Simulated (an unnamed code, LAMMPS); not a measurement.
## Liquid mixture of diglyme and H2O at 300 K (72 atoms): cost and accuracy of settings

One fixed geometry of liquid mixture of diglyme and H2O at 300 K (72 atoms) is solved on a ladder of settings. A setting counts as converged where the r.m.s. difference of forces stays under 1 % of the r.m.s. force.

Method: Kohn-Sham DFT, PBE+D3(BJ), PAW (set soft_2), plane waves, in the unnamed code.

### 1. Set-up

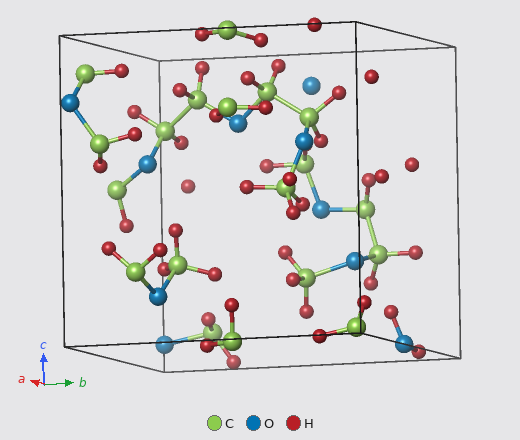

The cell as given, slightly off an axis (carbon green, oxygen blue, hydrogen red). Bonds to atoms that aren't drawn are left out. Some periodic images of atoms are drawn too.

The cell holds 72 atoms: 18 C, 10 O and 44 H. Cell: a = 9.050 Å, b = 9.050 Å, c = 9.050 Å, α = 90.0°, β = 90.0°, γ = 90.0°. 3 diglyme, 1 H2O placed at random, at 0.942 g/cm³; overlaps pushed apart, then 10 ps at 450 K with MMFF94 bonds, angles, torsions, charges and radii (Halgren, J. Comput. Chem. 17, 490 (1996)) in harmonic and 12-6 forms; SPC/E water (Berendsen, Grigera and Straatsma, J. Phys. Chem. 91, 6269 (1987)). Snapshot after 20 ps at 300 K and fixed volume.

What the set-up can't give: The network of contacts between molecules at the start is that of the classical potential that made the cell, and needn't be the one that DFT or experiment would give. The density was typed from a rule of thumb and may lie off the real one at this temperature. Only the Γ point is sampled in the main run, in a cell whose shortest periodic width is 9 Å.

### 2. Making the structure

A classical potential supplies the starting structure, since it reaches far longer times than DFT.

This step: classical MD, MMFF94 bonds, angles, torsions, charges and radii (Halgren, J. Comput. Chem. 17, 490 (1996)) in harmonic and 12-6 forms; SPC/E water (Berendsen, Grigera and Straatsma, J. Phys. Chem. 91, 6269 (1987)) (LAMMPS 22 Jul 2025 - Update 4).

Input file in.lmp:

```
# liquid mixture of diglyme and H2O
units real
atom_style full
boundary p p p
bond_style harmonic
angle_style harmonic
dihedral_style opls
improper_style harmonic
special_bonds lj 0 0 0.5 coul 0 0 0.75
read_data data.lmp
neigh_modify delay 0 every 1 check yes one 4000
comm_modify cutoff 12.0
timestep 0.5
thermo_style custom step time temp pe press density
thermo_modify norm yes
# push overlapping molecules apart
pair_style soft 2.6
pair_coeff * * 0.0
variable a equal ramp(1,60)
fix ad all adapt 1 pair soft a * * v_a
velocity all create 450 636097 mom yes dist gaussian
fix lim all nve/limit 0.03
fix lan all langevin 450 450 50 636098 zero yes
thermo 1000
run 3000 post no
unfix ad
pair_style lj/cut/coul/long 8.1
pair_modify mix arithmetic tail yes
pair_coeff 1 1 0.0678 3.3680   # C
pair_coeff 2 2 0.0763 3.0430   # O
pair_coeff 3 3 0.0216 2.5400   # H
pair_coeff 4 4 0.1553 3.1660   # O
pair_coeff 5 5 0.0000 1.0000   # H
kspace_style pppm 1.0e-4
# [... 18 lines left out ...]
compute msd all msd com yes
thermo 5000
fix md all nvt temp 300 300 100
run 20000 post no
print "== T300: mean square displacement over the hold $(c_msd[4]:%.2f) A^2"
unfix md
uncompute msd
write_dump all custom T300.dump id type xs ys zs modify sort id
```

The run is started by

```console
> lmp -in in.lmp -log none -nocite
```

Numbers of over 12 decimals in the logs are rounded to 6 here.

What it wrote:

```text
LAMMPS (22 Jul 2025 - Update 4)
Reading data file ...
  orthogonal box = (0 0 0) to (9.05042 9.05042 9.05042)
  72 atoms
  orthogonal box = (0 0 0) to (9.05042 9.05042 9.05042)
  68 bonds
  118 angles
  108 dihedrals
WARNING: Bond/angle/dihedral extent > half of periodic box length
   Step          Time           Temp          PotEng         Press         Density
         0   0              450            0.85831681    -2348.4927      0.94199841
      1000   500            413.47002      2.1502841      18841.862      0.94199841
      2000   1000           509.17971      2.3294355      26645.377      0.94199841
[... 46 lines left out ...]
WARNING: Bond/angle/dihedral extent > half of periodic box length
   Step          Time           Temp          PotEng         Press         Density
[... 2 lines left out ...]
     25000   24000          316.18683      2.0192744      4112.2337      0.94199841
     30000   29000          301.60721      1.9830423     -4475.2408      0.94199841
     35000   34000          327.198        1.9178896      7998.6792      0.94199841
     37000   36000          279.33397      2.0105719     -1321.8933      0.94199841
WARNING: Bond/angle/dihedral extent > half of periodic box length
== T300: mean square displacement over the hold 6.05 A^2
```

The input also reads data.lmp (atoms, bonds and types; not printed here).

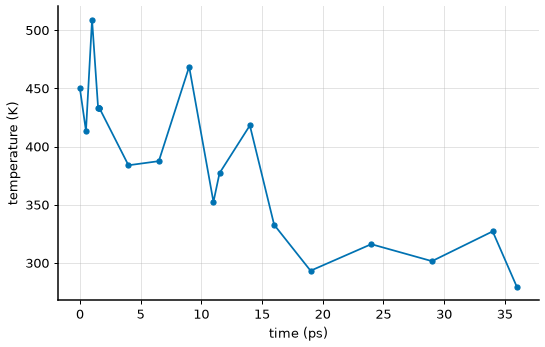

Temperature, plotted against time.

### 3. Plane-wave single point

This run is the reference for what follows, at a cutoff of 420 eV.

Input file input.yaml:

```yaml
crystal:
  lattice:
    - [9.05042, 0.0, 0.0]
    - [0.0, 9.05042, 0.0]
    - [0.0, 0.0, 9.05042]
  atoms:
    - { symbol: C, position: [0.30828, 0.58674, 0.25191] }
    - { symbol: O, position: [0.274, 0.74111, 0.30196] }
    - { symbol: C, position: [0.11934, 0.76897, 0.33398] }
    - { symbol: C, position: [0.06229, 0.70856, 0.48632] }
    - { symbol: O, position: [0.05423, 0.5567, 0.49344] }
    - { symbol: C, position: [0.07792, 0.51063, 0.64036] }
    - { symbol: C, position: [0.95046, 0.54709, 0.74951] }
    - { symbol: O, position: [0.01644, 0.51774, 0.89578] }
    - { symbol: C, position: [0.89767, 0.53244, 0.00242] }
    - { symbol: H, position: [0.28084, 0.50885, 0.33927] }
    - { symbol: H, position: [0.4318, 0.58399, 0.23658] }
    - { symbol: H, position: [0.24791, 0.56624, 0.14979] }
    - { symbol: H, position: [0.04366, 0.71636, 0.25029] }
    - { symbol: H, position: [0.1148, 0.89266, 0.33551] }
    - { symbol: H, position: [0.95499, 0.75405, 0.50934] }
    - { symbol: H, position: [0.13503, 0.74586, 0.57331] }
    - { symbol: H, position: [0.09397, 0.38887, 0.63729] }
    - { symbol: H, position: [0.18607, 0.55102, 0.69268] }
    - { symbol: H, position: [0.85321, 0.47541, 0.73442] }
    - { symbol: H, position: [0.91961, 0.66499, 0.7458] }
    - { symbol: H, position: [0.93701, 0.5453, 0.11535] }
    - { symbol: H, position: [0.80883, 0.61533, 0.9738] }
    - { symbol: H, position: [0.83722, 0.42647, 0.99897] }
    - { symbol: C, position: [0.4915, 0.0155, 0.5443] }
    - { symbol: O, position: [0.54541, 0.1382, 0.61759] }
    - { symbol: C, position: [0.44908, 0.1669, 0.73038] }
    - { symbol: C, position: [0.49866, 0.29401, 0.82145] }
    - { symbol: O, position: [0.4822, 0.42457, 0.74088] }
    - { symbol: C, position: [0.52707, 0.53971, 0.83365] }
    - { symbol: C, position: [0.52604, 0.67908, 0.74614] }
    - { symbol: O, position: [0.65664, 0.70495, 0.6567] }
    - { symbol: C, position: [0.65241, 0.63909, 0.51153] }
    - { symbol: H, position: [0.58357, 0.93975, 0.53982] }
    - { symbol: H, position: [0.45603, 0.03354, 0.43161] }
    - { symbol: H, position: [0.38543, 0.97595, 0.59194] }
    - { symbol: H, position: [0.44454, 0.06272, 0.79734] }
    - { symbol: H, position: [0.33807, 0.18373, 0.70137] }
    - { symbol: H, position: [0.44597, 0.29423, 0.92744] }
    - { symbol: H, position: [0.6194, 0.2757, 0.84376] }
    - { symbol: H, position: [0.64048, 0.51244, 0.86974] }
    - { symbol: H, position: [0.44988, 0.55279, 0.92268] }
    - { symbol: H, position: [0.42549, 0.68391, 0.67801] }
    - { symbol: H, position: [0.5235, 0.78018, 0.82009] }
    - { symbol: H, position: [0.67527, 0.51514, 0.51727] }
    - { symbol: H, position: [0.72349, 0.68643, 0.42317] }
    - { symbol: H, position: [0.54564, 0.65889, 0.46585] }
    - { symbol: C, position: [0.66794, 0.27575, 0.27781] }
    - { symbol: O, position: [0.776, 0.24357, 0.16904] }
    - { symbol: C, position: [0.91585, 0.2159, 0.23799] }
    - { symbol: C, position: [0.02867, 0.17484, 0.11694] }
    - { symbol: O, position: [0.03187, 0.01328, 0.08549] }
    - { symbol: C, position: [0.89393, 0.95009, 0.0299] }
    - { symbol: C, position: [0.8409, 0.03224, 0.88858] }
    - { symbol: O, position: [0.96037, 0.01984, 0.78578] }
    - { symbol: C, position: [0.93425, 0.10796, 0.65216] }
    - { symbol: H, position: [0.63493, 0.38914, 0.24549] }
    - { symbol: H, position: [0.57933, 0.20078, 0.27488] }
    - { symbol: H, position: [0.72041, 0.28758, 0.38424] }
    - { symbol: H, position: [0.94678, 0.31071, 0.30201] }
    - { symbol: H, position: [0.9047, 0.12299, 0.31861] }
    - { symbol: H, position: [0.14343, 0.19974, 0.14964] }
    - { symbol: H, position: [0.00964, 0.23788, 0.02181] }
    - { symbol: H, position: [0.81958, 0.95342, 0.11532] }
    - { symbol: H, position: [0.92432, 0.83576, 0.00367] }
    - { symbol: H, position: [0.80999, 0.14439, 0.89582] }
    - { symbol: H, position: [0.75351, 0.96796, 0.84468] }
    - { symbol: H, position: [0.91278, 0.22006, 0.68042] }
    - { symbol: H, position: [0.03516, 0.10221, 0.5897] }
    - { symbol: H, position: [0.8318, 0.07465, 0.59151] }
    - { symbol: O, position: [0.30332, 0.91205, 0.02559] }
    - { symbol: H, position: [0.19479, 0.92484, 0.00928] }
    - { symbol: H, position: [0.32109, 0.87584, 0.12846] }
kpoints:
  mp_grid: { grid: [1, 1, 1] }
hamiltonian:
  xc: pbe
  dispersion: d3bj
scf:
  occupations: { method: fermi_dirac, width: 0.05 }
output:
  forces: true
  stress: true
  populations: true
  dos:
    method: { smearing: { sigma: 0.15 } }
    de: 0.1
    projected: { site_lists: { C: [C], H: [H], O: [O] } }
  eigenvalues: true
  write_density: true
  write_potential: true
  volumetric_format: npy
```

The run is started by

```console
> dft run input.yaml --threads 4 --pin off --max-ram 8192MiB --backend cpu --events-out ev --progress --plain --runs-dir out
```

What it wrote:

```text
Engine: dft, aarch64-unknown-linux-gnu
Pseudopotentials: kind: paw
Pseudopotential: C, paw, valence charge 4, recommended cutoff 420 eV (normal), C.paw
Pseudopotential: O, paw, valence charge 6, recommended cutoff 420 eV (normal), O.paw
Pseudopotential: H, paw, valence charge 1, recommended cutoff 420 eV (normal), H.paw
[... 5 lines on functional and potentials left out ...]
Crystal: 72 atoms, lattice volume = 741.321 Å³
Basis set: ecut = 420 eV, 14411 PW (Γ), exchange–correlation on 128×128×128 points (8 copies of the dense FFT grid, shifted against one another)
Bands: 160, of which v1, the nominal top of the filled ones, is band 88 counted from 1 (87 counted from 0)
Symmetry: 1 space group operations
Space group: P1 (ITA 1), of the structure as read, at distance tolerance 9.1e-5 Å
k-points: 1
[... 7 lines on functional and potentials left out ...]
Initial density: superposition of atomic densities (neutral atoms: chi_scale 0, normalization atom), corrected by the library's trained network
Initial wavefunctions: pseudopotential atomic-orbital guess
Functional: x = pbe(κ = 0.804, μ = 0.219515), c = pbe(β = 0.066725)
SCF iter   1: F=—  HF=-10889.044914 eV  |F-HF|=—  |Δ(HF+E_count)|=         —  Δρ=5.64e-3  dr2=2.45e-1  ethr=1.77e-3  ⟨swp⟩=6.0  Hψ=739  notcnv=0  defer=18
preconditioner: auto → Resta (q_TF=auto, 2.147 Å⁻¹)  ε∞=2.3  [insulator: Δε(μ)=4.688 eV  Ē_g=15.921 eV  σ=0.050 eV  W_gap=1.00  n_scr=122 (ndim 8)  ℏωp=17.9 eV  f_vac=0.268  D(μ)=0.00/eV (n_scr^D=0)  ε∞_Penn≈2.3]
SCF iter   2: F=—  HF=-10889.011359 eV  |F-HF|=—  |Δ(HF+E_count)|=   3.36e-2  Δρ=2.97e-3  dr2=4.81e-2  ethr=1.39e-4  ⟨swp⟩=3.0  Hψ=277  notcnv=0  defer=67
SCF iter   3: F=—  HF=-10889.016597 eV  |F-HF|=—  |Δ(HF+E_count)|=   5.24e-3  Δρ=1.18e-3  dr2=1.26e-2  ethr=2.73e-5  ⟨swp⟩=2.0  Hψ=186  notcnv=0  defer=67
SCF iter   4: F=—  HF=-10889.018619 eV  |F-HF|=—  |Δ(HF+E_count)|=   2.02e-3  Δρ=3.34e-4  dr2=1.17e-3  ethr=7.16e-6  ⟨swp⟩=2.0  Hψ=186  notcnv=0  defer=67
SCF iter   5: F=—  HF=-10889.018795 eV  |F-HF|=—  |Δ(HF+E_count)|=   1.76e-4  Δρ=1.70e-4  dr2=2.18e-4  ethr=6.62e-7  ⟨swp⟩=2.0  Hψ=182  notcnv=0  defer=67
SCF iter   6: F=—  HF=-10889.018747 eV  |F-HF|=—  |Δ(HF+E_count)|=   4.76e-5  Δρ=8.09e-5  dr2=4.10e-5  ethr=1.24e-7  ⟨swp⟩=2.0  Hψ=181  notcnv=0  defer=67
SCF iter   7: F=—  HF=-10889.019630 eV  |F-HF|=—  |Δ(HF+E_count)|=   8.83e-4  Δρ=2.11e-5  dr2=3.09e-6  ethr=2.33e-8  ⟨swp⟩=2.0  Hψ=248  notcnv=0  defer=67
SCF iter   8: F=—  HF=-10889.019629 eV  |F-HF|=—  |Δ(HF+E_count)|=   3.31e-7  Δρ=6.84e-6  dr2=3.37e-7  ethr=1.76e-9  ⟨swp⟩=2.0  Hψ=176  notcnv=0  defer=67
SCF iter   9: F=-10889.019629 eV  HF=-10889.019629 eV  |F-HF|=3.67e-8  |Δ(HF+E_count)|=   1.50e-9  Δρ=3.49e-6  dr2=7.66e-8  ethr=5.68e-11  ⟨swp⟩=20.0  Hψ=1330  notcnv=0
SCF 1 converged in 9 iterations: F = -10889.019629 eV  dr2 = 7.66e-8
  greatest PAW one-centre occupation: 0.864 electrons in one spin orbital (limit 2), on the O atom at site 27 (counted from 0), in its partial waves of l = 0
WARN: The input density's exchange-correlation potential varies sharply where the density is thin. Do not read a vacuum level from v_tot or v_xc, or from such a field of the output density. On a cell that repeats whose density bears no net charge and no dipole along the vacuum's axis use v_es (v_loc + v_h of the components); [...]
SCF converged after 9 iterations
Free energy (F): -10889.019629 eV
Harris-Foulkes:  -10889.019629 eV  (|F-HF|=3.67e-8)
Internal energy: -10889.019629 eV  (E = F + TS)
E sigma→0 (E₀):  -10889.019629 eV
Fermi energy:    1.247235 eV
--- Per-component energies (eV) ---
  E_band       = -1458.969889
  E_kinetic    = 4009.481184
  E_local      = -13996.419373  (includes V_loc(G=0)·N_el)
  E_nonlocal   = 1043.441017
  E_hartree    = 5257.487841
  E_xc         = -1995.909577
  E_vxc        = -2518.471081  (∫ρ·V_xc dr)
  E_paw        = -3395.078767  (= ΣΔE_a)
  E_vpaw       = -511.941049  (= ΣTr[D̂ρ^β])
  E_aug_tail   = -0.036400  (compensation charges beyond the density's cutoff)
  E_ewald      = -1808.950335
  E_disp       = -3.035220  (pairwise vdW)
  E_smearing   = -0.000000  (= −TS)
  E_closure    = -0.000000  (closes the sum)
  Σ components = -10889.019629   (vs F -10889.019629, Δ=0.00e0)
--- Forces (eV/Å), atoms counted from 1 ---
  atom   1  C      0.63306591     1.66626284     0.70294322
  atom   2  O     -0.17556830    -1.25502344    -0.12695050
  atom   3  C     -0.09300854    -0.64482866     0.66668186
  atom   4  C      1.01874326     1.59353298    -1.22661763
  atom   5  O      0.32202867    -1.36575420     0.05459516
  atom   6  C      0.38713928    -1.14838923     1.15939970
  atom   7  C      1.72874291    -0.19237937     0.62500101
  atom   8  O     -1.27652696     0.94791924    -0.13408592
  atom   9  C     -0.77918219    -0.92275251    -0.92007763
  atom  10  H     -0.23647550    -0.21248495     0.09853553
  atom  11  H     -0.96431125     0.11383181    -0.13475658
  atom  12  H     -0.02362976    -0.20026348    -0.27902144
  atom  13  H      0.60460221     0.65612772     0.03337083
  atom  14  H     -0.42360633    -0.80733289    -0.17624600
[...]
atom  71  H      0.96490638     0.06921267     0.78303927
  atom  72  H     -0.79294514     0.21615748    -1.02438878
  max |Σ_I F_I| component: 2.62e-4 eV/Å
--- Stress (GPa, compression-positive) ---
        0.481547       0.372857      -0.168152
        0.372857       1.427869       0.684399
       -0.168151       0.684399       0.628429
  P = ⅓ Tr σ = 0.8459 GPa (8.459 kbar)
--- Band table (eV) ---
  k-point 0: bands = ["-22.1689", "-22.0718", "-21.7637", "-21.5514", [... 144 levels ...], "10.1767", "10.2666", "10.3628", "10.4660", "10.5337", "10.5609", "10.6375", "10.7121", "10.7282", "10.8340", "10.9942", "11.0813"]
--- Löwdin populations: 72 sites ---
  site symbol       q [e]
     0      C      4.2360
     1      O      6.3539
     2      C      4.0444
[...]
71      H      0.6174
  spilling = 0.013682 (of n_electrons = 176.000000)
```

Elapsed: 4.1 s, on 4 threads of Arm Neoverse V2, shared host; peak memory 0.7 GiB; 15 s of CPU time.

In the SCF lines HF is the Harris–Foulkes energy and dr2 the Hartree energy of the density residual, in eV; the loop may stop once dr2 is under the threshold and the program's other checks hold. Hψ counts applications of the Hamiltonian.

The program notes that the exchange-correlation potential is rough where the density is thin.

Numbers from this run:

- free energy: -10889.0196 eV
- free energy per atom: -151.2364 eV/atom
- SCF cycles: 9
- pressure: 0.8459 GPa
- r.m.s. force component: 0.8546 eV/Å
- longest force: 3.586 eV/Å
- Fermi energy: 1.247 eV
- gap (highest filled to lowest empty level): 4.588 eV
- spilling of the projection: 0.01368

The r.m.s. force component of 0.85 eV/Å and the pressure of 0.85 GPa set the scale for the differences below.

### 4. Own harder PAW set (930 eV)

The potentials are swapped, which tests an error that a higher cutoff doesn't remove. Both sets freeze the same number of core electrons. Besides, the cutoff goes from 420 to 930 eV.

This step: Kohn-Sham DFT, PBE+D3(BJ), PAW (dft set), plane waves (unnamed code).

input.yaml, the sections that differ from step 3:

```yaml
hamiltonian:
  xc: pbe
  dispersion: d3bj
  pseudopotentials: { kind: paw, source: dft }
output:
  forces: true
  stress: true
  populations: true
  dos:
    method: { smearing: { sigma: 0.08 } }
    de: 0.1
    projected: { site_lists: { C: [C], H: [H], O: [O] } }
  eigenvalues: true
# crystal, kpoints, scf: as in step 3
```

What it wrote:

```text
[...]
Crystal: 72 atoms, lattice volume = 741.321 Å³
Basis set: ecut = 930 eV, 47833 PW (Γ), exchange–correlation on 216×216×216 points (8 copies of the dense FFT grid, shifted against one another)
Bands: 160, of which v1, the nominal top of the filled ones, is band 88 counted from 1 (87 counted from 0)
Symmetry: 1 space group operations
[...]
k-points: 1
[...]
SCF iter   1: F=—  HF=-10923.326171 eV  |F-HF|=—  |Δ(HF+E_count)|=         —  Δρ=1.22e-1  dr2=9.82e1  ethr=3.10e-3  ⟨swp⟩=7.0  Hψ=861  notcnv=0  defer=28
[...]
SCF iter  11: F=—  HF=-10889.207442 eV  |F-HF|=—  |Δ(HF+E_count)|=   4.59e-7  Δρ=4.95e-6  dr2=1.97e-7  ethr=1.04e-9  ⟨swp⟩=2.0  Hψ=177  notcnv=0  defer=67
SCF iter  12: F=-10889.207442 eV  HF=-10889.207442 eV  |F-HF|=7.92e-9  |Δ(HF+E_count)|=   8.67e-9  Δρ=2.06e-6  dr2=2.77e-8  ethr=5.68e-11  ⟨swp⟩=18.0  Hψ=1340  notcnv=0
SCF 1 converged in 12 iterations: F = -10889.207442 eV  dr2 = 2.77e-8
[...]
SCF converged after 12 iterations
Free energy (F): -10889.207442 eV
[...]
Internal energy: -10889.207442 eV  (E = F + TS)
E sigma→0 (E₀):  -10889.207442 eV
Fermi energy:    1.248313 eV
[...]
Σ components = -10889.207442   (vs F -10889.207442, Δ=0.00e0)
--- Forces (eV/Å), atoms counted from 1 ---
  atom   1  C      0.63455519     1.65182661     0.69949466
  atom   2  O     -0.16383351    -1.24907232    -0.12629699
  atom   3  C     -0.11066063    -0.63727896     0.67018852
  atom   4  C      1.01579083     1.62613499    -1.22736892
[...]
atom  72  H     -0.79511624     0.22380644    -1.04578007
  max |Σ_I F_I| component: 1.20e-4 eV/Å
--- Stress (GPa, compression-positive) ---
        0.489903       0.373582      -0.182802
        0.373582       1.450772       0.688685
       -0.182802       0.688685       0.653756
  P = ⅓ Tr σ = 0.8648 GPa (8.648 kbar)
--- Band table (eV) ---
[...]
--- Löwdin populations: 72 sites ---
  site symbol       q [e]
     0      C      4.2131
     1      O      6.3620
     2      C      4.0278
[...]
71      H      0.6169
  spilling = 0.013907 (of n_electrons = 176.000000)
```

Run time: 14 s. Hardware: 4 threads; peak memory 2 GiB.

Keys that differ from the reference: hamiltonian.pseudopotentials.kind = "paw" and hamiltonian.pseudopotentials.source = "dft".

Forces differ from the reference by 9.6 meV/Å r.m.s., 1.1 % of their size. It took 14 s and 12 cycles; the reference's time can't be set against it, since the two runs asked for unlike analyses.

(Continued in part 2 of 4.)

[Logs are printed without paths, hosts, clocks, repeated set-up lines and the standing remarks that a program may print on its own settings, such as how far it seeks lower states.]

[Hosts, paths, dates, database ids (printed as entryN), source tags and the programs' standing remarks are cut or masked in the printed files.]

[The MMFF94 radii named for the starting cell were scaled by 0.96; in molecules described by MMFF94, hydrogen bound to N, O or S took a small fixed 12-6 site in their place.]
